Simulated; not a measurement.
**The self-interstitial Si_i (8-fold void) in SiO2 (P3_221) at charge 0**

One charge state (0) of a self-interstitial in SiO2 (P3_221), run in a cell of 72 host atoms with 1 Si put in.

Method: plane-wave PAW DFT, PBEsol, HSE06 and PBE0; relaxation and single points of a defect supercell.

## 1. Set-up

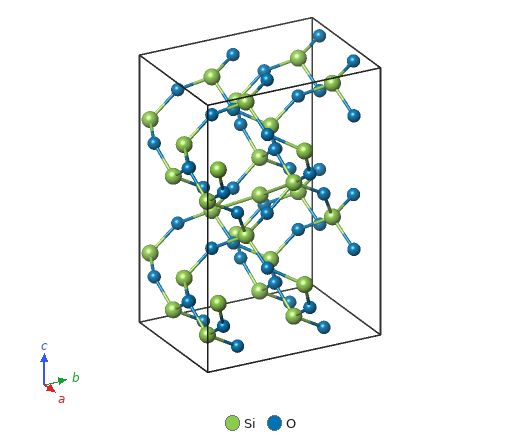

The cell as given, slightly off an axis (silicon green, oxygen blue). Some periodic images of atoms are drawn too.

The cell holds 73 atoms: 25 Si and 48 O. Its edges and angles: a = 9.896 Å, b = 9.896 Å, c = 10.882 Å, α = 90.0°, β = 90.0°, γ = 120.0°. It derives from SiO2 (space group P3_221). Nearest the centre at fractional (1.000, 0.174, 0.417): Si73 at 0.00 Å, O53 at 2.28 Å, O4 at 2.28 Å, O59 at 2.28 Å, O7 at 2.28 Å, O15 at 2.39 Å, O45 at 2.39 Å, Si11 at 2.48 Å.

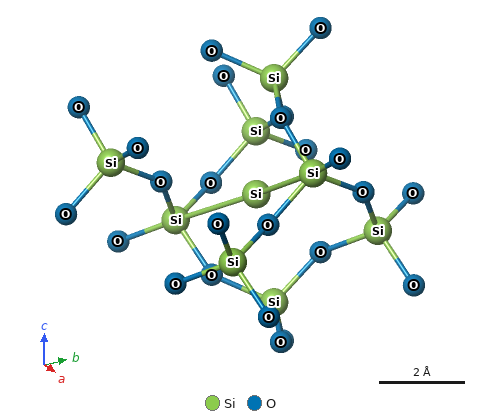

The atoms within 5 Å of the centre.

As a file:

```xyz
73
Lattice="9.8965 0.0000 0.0000 -4.9482 8.5706 0.0000 0.0000 0.0000 10.8825" Properties=species:S:1:pos:R:3 pbc="T T T"
Si   -1.1635    2.0152    1.8137
Si    1.3106    2.2701    0.0000
Si    2.3270    0.0000    3.6275
O    -1.0939    3.1405    2.9817
O     0.7926    3.6624    4.7954
O     0.3013    1.7677    1.1679
O     1.3802    1.1448    4.2733
O     2.7754    2.5176    0.6458
O     3.2668    0.6229    2.4595
Si   -1.1635    2.0152    7.2550
Si    1.3106    2.2701    5.4412
Si    2.3270    0.0000    9.0687
O    -1.0939    3.1405    8.4229
O     0.7926    3.6624   10.2367
O     0.3013    1.7677    6.6092
O     1.3802    1.1448    9.7145
O     2.7754    2.5176    6.0870
O     3.2668    0.6229    7.9008
Si   -3.6376    6.3005    1.8137
Si   -1.1635    6.5554    0.0000
Si   -0.1471    4.2853    3.6275
O    -3.5680    7.4258    2.9817
O    -1.6815    7.9477    4.7954
O    -2.1728    6.0530    1.1679
O    -1.0939    5.4301    4.2733
O     0.3013    6.8029    0.6458
O     0.7926    4.9082    2.4595
Si   -3.6376    6.3005    7.2550
Si   -1.1635    6.5554    5.4412
Si   -0.1471    4.2853    9.0687
O    -3.5680    7.4258    8.4229
O    -1.6815    7.9477   10.2367
O    -2.1728    6.0530    6.6092
O    -1.0939    5.4301    9.7145
O     0.3013    6.8029    6.0870
O     0.7926    4.9082    7.9008
Si    3.7848    2.0152    1.8137
Si    6.2589    2.2701    0.0000
Si    7.2752    0.0000    3.6275
O     3.8543    3.1405    2.9817
O     5.7409    3.6624    4.7954
O     5.2495    1.7677    1.1679
O     6.3284    1.1448    4.2733
O     7.7236    2.5176    0.6458
O     8.2150    0.6229    2.4595
Si    3.7848    2.0152    7.2550
Si    6.2589    2.2701    5.4412
Si    7.2752    0.0000    9.0687
O     3.8543    3.1405    8.4229
O     5.7409    3.6624   10.2367
O     5.2495    1.7677    6.6092
O     6.3284    1.1448    9.7145
O     7.7236    2.5176    6.0870
O     8.2150    0.6229    7.9008
Si    1.3106    6.3005    1.8137
Si    3.7848    6.5554    0.0000
Si    4.8011    4.2853    3.6275
O     1.3802    7.4258    2.9817
O     3.2668    7.9477    4.7954
O     2.7754    6.0530    1.1679
O     3.8543    5.4301    4.2733
O     5.2495    6.8029    0.6458
O     5.7409    4.9082    2.4595
Si    1.3106    6.3005    7.2550
Si    3.7848    6.5554    5.4412
Si    4.8011    4.2853    9.0687
O     1.3802    7.4258    8.4229
O     3.2668    7.9477   10.2367
O     2.7754    6.0530    6.6092
O     3.8543    5.4301    9.7145
O     5.2495    6.8029    6.0870
O     5.7409    4.9082    7.9008
Si    9.0367    1.4892    4.5344
```

Screening for the image-charge correction: ε∞ = (2.49, 2.49, 2.52), ε0 = (4.63, 4.63, 4.85), from a response run on this crystal (DFPT, PBEsol) at that run's own cell.

The cell's shortest repeat is 9.9 Å.

## 2. Relaxing the atoms, PBEsol

Each atom starts 0.05 Å or so off its site in a random direction: a symmetric start keeps its symmetry, and would miss off-centre moves and Jahn–Teller distortions. Forces are taken at one point at (¼, ¼, ¼).

File q0.relax/input.yaml:

```yaml
crystal:
  lattice:
    - [4.94823701, 0.0, 0.0]
    - [-2.4741185, 4.28529895, 0.0]
    - [0.0, 0.0, 5.44124108]
  atoms:
    - { symbol: Si, position: [0.0, 0.470263, 0.333333] }
    - { symbol: Si, position: [0.529737, 0.529737, 0.0] }
    - { symbol: Si, position: [0.470263, 0.0, 0.666667] }
    - { symbol: O, position: [0.145358, 0.732865, 0.547981] }
    - { symbol: O, position: [0.587508, 0.854642, 0.881314] }
    - { symbol: O, position: [0.267135, 0.412492, 0.214648] }
    - { symbol: O, position: [0.412492, 0.267135, 0.785352] }
    - { symbol: O, position: [0.854642, 0.587508, 0.118686] }
    - { symbol: O, position: [0.732865, 0.145358, 0.452019] }
  supercell: [2, 2, 2]
  defects:
    - { interstitial: { symbol: Si, position: [1.0, 0.173757, 0.416667] } }
basis:
  ecutwfc: 420
  xc_grid: 2
hamiltonian:
  xc: pbesol
  pseudopotentials: { kind: paw, paw: { folder: soft_1 }, xc_functional: pbe }
kpoints:
  mp_grid: { grid: [1, 1, 1], shift: [0.25, 0.25, 0.25] }
scf:
  occupations: { method: fixed }
  max_iter: 100
output:
  forces: true
  charged_corrections:
    epsilon: [2.49, 2.49, 2.52]
    static_epsilon: [4.63, 4.63, 4.85]
    defect_position: [1.0, 0.17373, 0.416667]
relax:
  f_tol: 0.02
  max_steps: 60
  random_displacement: { amplitude: 0.05, seed: 2107 }
checkpoint:
  write: "../q0.relax.run"
  compress: false
  write_wavefunctions: true
  write_every: 100000
```

Launch:

```
> dft run input.yaml --threads 8 --pin off --max-ram 18841MiB --backend cpu --events-out ev --progress --plain --runs-dir out
```

Numbers of over 12 decimals in the logs are rounded to 6 here.

Output:

```text
[... repeated set-up lines and file paths are left out, and long positions are rounded to six places ...]
Engine: dft, aarch64-unknown-linux-gnu
Pseudopotentials: kind: paw
Pseudopotential: Si, paw, valence charge 4, recommended cutoff 420 eV (normal), soft_1/Si.paw
Pseudopotential: O, paw, valence charge 6, recommended cutoff 420 eV (normal), soft_1/O.paw
Functional definition: PBEsol
  exchange = pbesol_x
  correlation = pbesol_c
Crystal: 73 atoms, lattice volume = 923.038 Å³
Basis set: ecut = 420 eV, 18049 PW (Γ), exchange–correlation on 144×144×150 points (8 copies of the dense FFT grid, shifted against one another)
Bands: 267, of which v1, the nominal top of the filled ones, is band 194 counted from 1 (193 counted from 0)
Symmetry: 1 space group operations
k-points: 1
Non-local potential: Si, projectors of the file, l = 0: 2, l = 1: 2, l = 2: 1
Non-local potential: O, projectors of the file, l = 0: 2, l = 1: 2, l = 2: 1
PAW form: soft (Blöchl's): semilocal exchange-correlation on the pseudo side does not see the compensation charge
PAW frozen core: Si, regenerated for the run's functional, and the local potential with it (the file was generated under x = pbe(κ = 0.804, μ = 0.219515), c = pbe(β = 0.066725))
PAW frozen core: O, regenerated for the run's functional, and the local potential with it (the file was generated under x = pbe(κ = 0.804, μ = 0.219515), c = pbe(β = 0.066725))
PAW one-centre angular grid: Si, 110 points (default); XC on 64 Gauss nodes
PAW one-centre angular grid: O, 110 points (default); XC on 64 Gauss nodes
Initial density: superposition of atomic densities (chi_scale 0.1, normalization cell, long waves kept (reshape's long-wave potential 0.32 eV rms))
Initial wavefunctions: pseudopotential atomic-orbital guess
Functional: x = pbesol(κ = 0.804, μ = 0.123457), c = pbesol(β = 0.046)
SCF iter   1: F=—  HF=-42564.427974 eV  |F-HF|=—  |Δ(HF+E_count)|=         —  Δρ=1.22e-1  dr2=1.28e2  ethr=3.10e-3  ⟨swp⟩=5.0  Hψ=874  notcnv=0  defer=71
preconditioner: auto → Resta (q_TF=auto, 2.361 Å⁻¹)  ε∞=3.2  [insulator: Δε(μ)=1.136 eV  Ē_g=14.000 eV  n_scr=212 (ndim 8)  ℏωp=20.9 eV  f_vac=0.006  ε∞_Penn≈3.2]
SCF iter   2: F=—  HF=-42529.785920 eV  |F-HF|=—  |Δ(HF+E_count)|=    3.46e1  Δρ=4.23e-2  dr2=8.91e0  ethr=3.10e-3  ⟨swp⟩=4.0  Hψ=624  notcnv=0  defer=71
SCF iter   3: F=—  HF=-42528.513831 eV  |F-HF|=—  |Δ(HF+E_count)|=    1.27e0  Δρ=1.97e-2  dr2=2.16e0  ethr=2.30e-3  ⟨swp⟩=3.0  Hψ=207  notcnv=0  defer=71
SCF iter   4: F=—  HF=-42528.418917 eV  |F-HF|=—  |Δ(HF+E_count)|=   9.49e-2  Δρ=3.45e-3  dr2=1.33e-1  ethr=5.57e-4  ⟨swp⟩=3.0  Hψ=423  notcnv=0  defer=71
SCF iter   5: F=—  HF=-42528.459390 eV  |F-HF|=—  |Δ(HF+E_count)|=   4.05e-2  Δρ=2.64e-3  dr2=6.86e-2  ethr=3.42e-5  ⟨swp⟩=3.0  Hψ=398  notcnv=0  defer=71
SCF iter   6: F=—  HF=-42528.462899 eV  |F-HF|=—  |Δ(HF+E_count)|=   3.51e-3  Δρ=8.31e-4  dr2=6.88e-3  ethr=1.77e-5  ⟨swp⟩=3.0  Hψ=335  notcnv=0  defer=71
SCF iter   7: F=—  HF=-42528.468719 eV  |F-HF|=—  |Δ(HF+E_count)|=   5.82e-3  Δρ=4.85e-4  dr2=1.93e-3  ethr=1.77e-6  ⟨swp⟩=2.0  Hψ=413  notcnv=0  defer=71
SCF iter   8: F=—  HF=-42528.469837 eV  |F-HF|=—  |Δ(HF+E_count)|=   1.12e-3  Δρ=1.23e-4  dr2=2.24e-4  ethr=4.97e-7  ⟨swp⟩=2.0  Hψ=396  notcnv=0  defer=71
SCF iter   9: F=—  HF=-42528.470064 eV  |F-HF|=—  |Δ(HF+E_count)|=   2.26e-4  Δρ=6.42e-5  dr2=5.12e-5  ethr=5.78e-8  ⟨swp⟩=3.0  Hψ=350  notcnv=0  defer=71
SCF iter  10: F=-42528.470071 eV  HF=-42528.470067 eV  |F-HF|=3.36e-6  |Δ(HF+E_count)|=   3.72e-6  Δρ=2.04e-5  dr2=3.53e-6  ethr=2.58e-9  ⟨swp⟩=4.0  Hψ=999  notcnv=0
SCF 1 converged in 10 iterations: F = -42528.470071 eV  dr2 = 3.53e-6
  greatest PAW one-centre occupation: 0.871 electrons in one spin orbital (limit 2), on the O atom at site 58 (counted from 0), in its partial waves of l = 0
relax step   1: F+E_penalty+E_count = -42528.47007078 eV  Δ(F+E_penalty+E_count) = +0.000e0 eV  max|allowed force component| = 4.952e0 eV/Å  Δτ_max = 0.0000 Å  (10 SCF iters, dr2 threshold 1.00e-5 eV, accepted)
[... the SCF cycles and remarks between the steps are left out from here to the last step ...]
relax step   2: F+E_penalty+E_count = -42531.22826274 eV  Δ(F+E_penalty+E_count) = -2.758e0 eV  max|allowed force component| = 3.490e0 eV/Å  Δτ_max = 0.0840 Å  (6 SCF iters, dr2 threshold 1.00e-4 eV, accepted)
relax step   3: F+E_penalty+E_count = -42533.92627665 eV  Δ(F+E_penalty+E_count) = -2.698e0 eV  max|allowed force component| = 1.253e0 eV/Å  Δτ_max = 0.2000 Å  (6 SCF iters, dr2 threshold 1.00e-4 eV, accepted)
relax step   4: F+E_penalty+E_count = -42534.59409840 eV  Δ(F+E_penalty+E_count) = -6.678e-1 eV  max|allowed force component| = 1.109e0 eV/Å  Δτ_max = 0.2000 Å  (6 SCF iters, dr2 threshold 1.00e-4 eV, accepted)
relax step   5: F+E_penalty+E_count = -42534.75465482 eV  Δ(F+E_penalty+E_count) = -1.606e-1 eV  max|allowed force component| = 4.057e-1 eV/Å  Δτ_max = 0.0718 Å  (5 SCF iters, dr2 threshold 1.00e-4 eV, accepted)
relax step   6: F+E_penalty+E_count = -42534.81960162 eV  Δ(F+E_penalty+E_count) = -6.495e-2 eV  max|allowed force component| = 3.568e-1 eV/Å  Δτ_max = 0.2000 Å  (7 SCF iters, dr2 threshold 2.20e-5 eV, accepted)
relax step   7: F+E_penalty+E_count = -42534.90951460 eV  Δ(F+E_penalty+E_count) = -8.991e-2 eV  max|allowed force component| = 3.601e-1 eV/Å  Δτ_max = 0.1420 Å  (7 SCF iters, dr2 threshold 1.70e-5 eV, accepted)
relax step   8: F+E_penalty+E_count = -42534.94387715 eV  Δ(F+E_penalty+E_count) = -3.436e-2 eV  max|allowed force component| = 2.036e-1 eV/Å  Δτ_max = 0.0651 Å  (5 SCF iters, dr2 threshold 1.00e-4 eV, accepted)
relax step   9: F+E_penalty+E_count = -42534.95367227 eV  Δ(F+E_penalty+E_count) = -9.795e-3 eV  max|allowed force component| = 9.072e-2 eV/Å  Δτ_max = 0.0369 Å  (6 SCF iters, dr2 threshold 1.33e-5 eV, accepted)
relax step  10: F+E_penalty+E_count = -42534.95694252 eV  Δ(F+E_penalty+E_count) = -3.270e-3 eV  max|allowed force component| = 3.453e-2 eV/Å  Δτ_max = 0.0282 Å  (7 SCF iters, dr2 threshold 1.63e-6 eV, accepted)
SCF iter   1: F=—  HF=-42534.960930 eV  |F-HF|=—  |Δ(HF+E_count)|=         —  Δρ=1.08e-3  dr2=6.57e-3  ethr=1.71e-5  ⟨swp⟩=5.0  Hψ=531  notcnv=0  defer=71
SCF iter   2: F=—  HF=-42534.959289 eV  |F-HF|=—  |Δ(HF+E_count)|=   1.64e-3  Δρ=5.97e-4  dr2=2.03e-3  ethr=1.69e-6  ⟨swp⟩=2.0  Hψ=391  notcnv=0  defer=71
SCF iter   3: F=—  HF=-42534.958876 eV  |F-HF|=—  |Δ(HF+E_count)|=   4.13e-4  Δρ=1.81e-4  dr2=2.11e-4  ethr=5.23e-7  ⟨swp⟩=2.0  Hψ=366  notcnv=0  defer=71
SCF iter   4: F=—  HF=-42534.958814 eV  |F-HF|=—  |Δ(HF+E_count)|=   6.17e-5  Δρ=5.22e-5  dr2=1.25e-5  ethr=5.44e-8  ⟨swp⟩=3.0  Hψ=352  notcnv=0  defer=66
SCF iter   5: F=—  HF=-42534.957837 eV  |F-HF|=—  |Δ(HF+E_count)|=   9.77e-4  Δρ=2.02e-5  dr2=3.15e-6  ethr=3.23e-9  ⟨swp⟩=2.0  Hψ=376  notcnv=0  defer=66
SCF iter   6: F=—  HF=-42534.957837 eV  |F-HF|=—  |Δ(HF+E_count)|=   6.24e-7  Δρ=7.65e-6  dr2=4.20e-7  ethr=8.11e-10  ⟨swp⟩=2.0  Hψ=395  notcnv=0  defer=66
SCF iter   7: F=-42534.957837 eV  HF=-42534.957837 eV  |F-HF|=2.91e-8  |Δ(HF+E_count)|=   2.11e-8  Δρ=2.30e-6  dr2=4.37e-8  ethr=2.58e-11  ⟨swp⟩=5.0  Hψ=990  notcnv=0
SCF 11 converged in 7 iterations: F = -42534.957837 eV  dr2 = 4.37e-8
relax step  11: F+E_penalty+E_count = -42534.95783653 eV  Δ(F+E_penalty+E_count) = -8.940e-4 eV  max|allowed force component| = 1.456e-2 eV/Å  Δτ_max = 0.0114 Å  (7 SCF iters, accepted)
NSCF: frozen V_eff on 1 k-points
the band table was solved once a step of the walk had ended and its energy, with any forces and stress, was formed, with the checks that follow a solve (1469 applications of the Hamiltonian). They found nothing against the state; [...]
SCF converged after 7 iterations
Free energy (F): -42534.957837 eV
Harris-Foulkes:  -42534.957837 eV  (|F-HF|=2.91e-8)
Internal energy: -42534.957837 eV  (E = F + TS)
E sigma→0 (E₀):  -42534.957837 eV
Fermi energy:    5.413264 eV
--- Per-component energies (eV) ---
  E_band       = -1630.785954
  E_kinetic    = 9334.608467
  E_local      = -23278.208781  (includes V_loc(G=0)·N_el)
  E_nonlocal   = 3081.767684
  E_hartree    = 8499.778764
  E_xc         = -4818.430799
  E_vxc        = -5584.925613  (∫ρ·V_xc dr)
  E_paw        = -20029.372330  (= ΣΔE_a)
  E_vpaw       = -2183.626126  (= ΣTr[D̂ρ^β])
  E_aug_tail   = 0.039862  (compensation charges beyond the density's cutoff)
  E_ewald      = -15327.623541
  E_core_change = 2.482837  (= ΣΔE_core)
  E_smearing   = -0.000000  (= −TS)
  E_closure    = 0.000000  (closes the sum)
  Σ components = -42534.957837   (vs F -42534.957837, Δ=0.00e0)
--- Forces (eV/Å), atoms counted from 1 ---
  atom   1  Si     0.00124882     0.00405153     0.00721458
  atom   2  Si    -0.00243449     0.00325472    -0.00082471
  [... 1 atom left out ...]
  atom   4  O     -0.01455894     0.00370388    -0.00033880
  atom   5  O      0.00428736     0.01193333     0.00303675
  [... 1 atom left out ...]
  atom   7  O      0.01386085    -0.01079561    -0.00219457
  [... 3 atoms left out ...]
  atom  11  Si     0.00157186     0.00938099     0.00062689
  [... 3 atoms left out ...]
  atom  15  O      0.01117092     0.00422220     0.00138960
  [... 23 atoms left out ...]
  atom  39  Si    -0.01290669    -0.00356878    -0.00436638
  [... 5 atoms left out ...]
  atom  45  O     -0.00929659    -0.00790685     0.00137601
  [... 7 atoms left out ...]
  atom  53  O      0.00141377     0.01417242    -0.00203282
  [... 5 atoms left out ...]
  atom  59  O     -0.00007739    -0.01216708    -0.00143257
  [... 13 atoms left out ...]
  atom  73  Si     0.00005377     0.00813665     0.00201468
  max |Σ_I F_I| component: 6.13e-5 eV/Å
--- Band table (eV) ---
  k-point 0: bands = ["-16.9404", "-16.7909", "-16.5296", "-16.4081", [... 259 left out ...] "14.0600", "14.1362", "14.1755", "14.2246"]
--- Relaxed structure (11 steps of the walk, 11 accepted, 0 SCFs on fresh bases) ---
  F+E_penalty+E_count = -42534.95783653 eV   max|allowed force component| = 1.456e-2 eV/Å
  atoms:
    - { symbol: Si, position: [-0.010003, 0.232692, 0.154527] }
    - { symbol: Si, position: [0.260590, 0.262950, -0.002029] }
    [... 1 atom left out ...]
    - { symbol: O, position: [0.076331, 0.349223, 0.282393] }
    - { symbol: O, position: [0.332677, 0.440947, 0.427036] }
    [... 1 atom left out ...]
    - { symbol: O, position: [0.225706, 0.128639, 0.393773] }
    [... 3 atoms left out ...]
    - { symbol: Si, position: [0.252203, 0.265207, 0.496274] }
    [... 3 atoms left out ...]
    - { symbol: O, position: [0.164331, 0.236653, 0.637138] }
    [... 23 atoms left out ...]
    - { symbol: Si, position: [0.749268, 0.013457, 0.336901] }
    [... 5 atoms left out ...]
    - { symbol: O, position: [0.836957, 0.073135, 0.196191] }
    [... 7 atoms left out ...]
    - { symbol: O, position: [0.925147, 0.273706, 0.550793] }
    [... 5 atoms left out ...]
    - { symbol: O, position: [0.775429, 0.903232, 0.439206] }
    [... 13 atoms left out ...]
    - { symbol: Si, position: [0.000855, 0.200541, 0.416597] }
```

The job ended after 54 s (8 threads of Arm Neoverse V2, shared host; peak memory 1.6 GiB; 6.5 min of CPU time).

The steps of the relaxation:

| step | energy less that of the first step (eV) | largest force component (eV/Å) |
| --- | --- | --- |
| 1 | 0.0000 | 4.9516 |
| 2 | -2.7582 | 3.4896 |
| 3 | -5.4562 | 1.2534 |
| 4 | -6.1240 | 1.1093 |
| 5 | -6.2846 | 0.4057 |
| 6 | -6.3495 | 0.3568 |
| 7 | -6.4394 | 0.3601 |
| 8 | -6.4738 | 0.2036 |
| 9 | -6.4836 | 0.0907 |
| 10 | -6.4869 | 0.0345 |
| 11 | -6.4878 | 0.0146 |

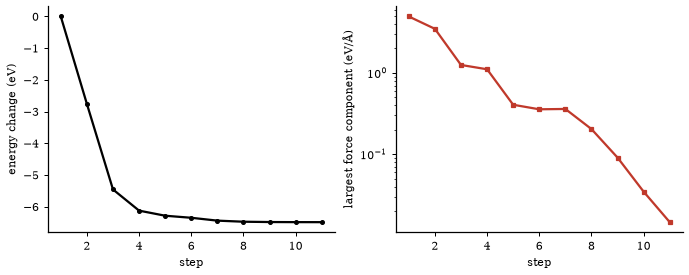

Energy and largest force along the relaxation.

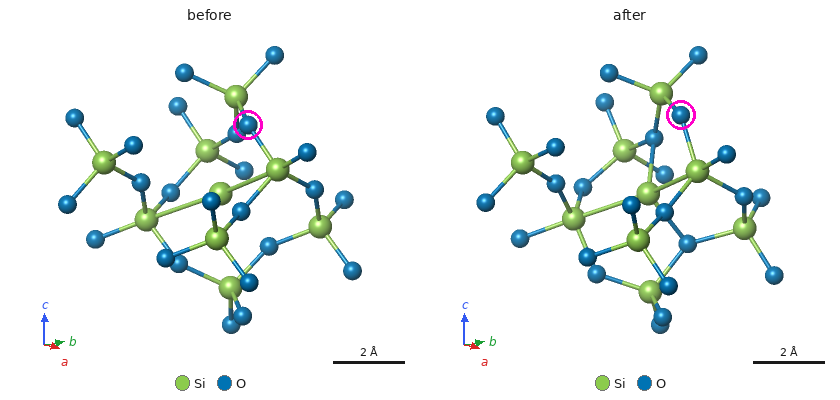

Before and after: the atoms that start within 5 Å of the centre. O15, which moves most, is ringed if it is among them.

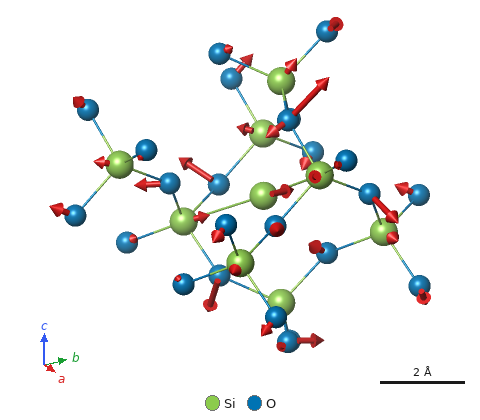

Displacements in the relaxation from the typed sites near the centre, exaggerated, the mean shift taken out; the longest in the cell stands for 0.44 Å.

The atoms that moved most (Å, from the sites as typed, ahead of the random displacement, the mean shift of all atoms taken out):

| atom | dx | dy | dz | length |
| --- | --- | --- | --- | --- |
| O15 | 0.150 | 0.258 | 0.326 | 0.442 |
| O45 | -0.298 | 0.001 | -0.323 | 0.440 |
| O5 | 0.313 | 0.114 | -0.147 | 0.364 |
| O43 | -0.250 | -0.214 | 0.148 | 0.361 |
| Si73 | -0.128 | 0.227 | 0.001 | 0.261 |
| O44 | -0.036 | 0.236 | -0.019 | 0.240 |
| O13 | -0.186 | 0.144 | 0.024 | 0.236 |
| O59 | -0.067 | -0.209 | -0.014 | 0.220 |

The largest force component ends at 0.0146 eV/Å, within the tolerance of 0.02 eV/Å. The energy fell by 6.49 eV, counted from the randomly displaced start.

Neighbours of Si73 at the end:

| atom | distance (Å) |
| --- | --- |
| O4 | 1.938 |
| O53 | 1.939 |
| Si11 | 2.399 |
| Si39 | 2.402 |
| O7 | 2.665 |
| O59 | 2.670 |
| O15 | 2.816 |
| O45 | 2.816 |

(Part 1 of 3 ends here.)

[Logs are printed without paths, hosts, clocks, repeated set-up lines and the standing remarks that a program may print on its own settings, such as how far it seeks lower states.]

[Hosts, paths, dates, database ids (printed as entryN), source tags and the programs' standing remarks are cut or masked in the printed files.]

[A defect's name tells the site on which it was built; relaxed atoms can leave that site.]

[For some hosts the program warned that the k-mesh of the response run may be too coarse for force constants and the static dielectric constant; such warnings are not shown here.]
